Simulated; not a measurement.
# NaF: the best doping with holes

Villiaumite (NaF), cubic, space group Fm3̄m (No. 225); a = 4.640 Å, at 300 K. The bands were computed in Quantum ESPRESSO with PBE on 20 × 20 × 20 k-points. The Boltzmann equation is solved for rigid bands with a constant relaxation time τ.

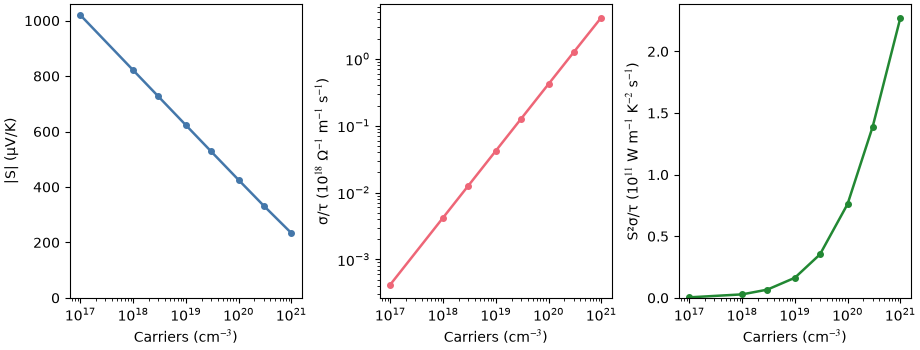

|S| falls with doping while the conductivity rises, so their combination S²σ has a best doping. Here S²σ/τ still rises at 10²¹ cm⁻³, the heaviest doping shown, where |S| is 234 µV/K. To turn this into a power factor one needs τ, which these bands don't give: with τ = 10 fs it would be 23 µW cm⁻¹ K⁻². A crystal with so wide a gap can hardly be doped like this; the curves show what its bands alone would give.

Wall times in the study that this comes from, which may hold more runs than are used here (Quantum ESPRESSO's pw.x, PBE, NaF, 2 atoms), all on 4 MPI ranks of Arm Neoverse V1, shared host:

| run | k-mesh | cutoff | dense mesh | runs | wall time |
| --- | --- | --- | --- | --- | --- |
| SCF | 8×8×8 | 88 Ry | – | 7 | 4.2 to 7.5 s each |
| states at fixed density | 20×20×20 | 88 Ry | 20×20×20 | 1 | 18 s |
| bands at fixed density | – | 88 Ry | – | 7 | 1 to 8.8 s each |
| SCF | 8×8×8 | 60 Ry | – | 1 | 2.8 s |
| states at fixed density | 20×20×20 | 60 Ry | 20×20×20 | 1 | 9.1 s |
| bands at fixed density | – | 60 Ry | – | 1 | 4.7 s |

Each time is that of one step. Some steps read the files of earlier runs, which need not all be listed here.

[This study's Quantum ESPRESSO runs used version 7.5.]
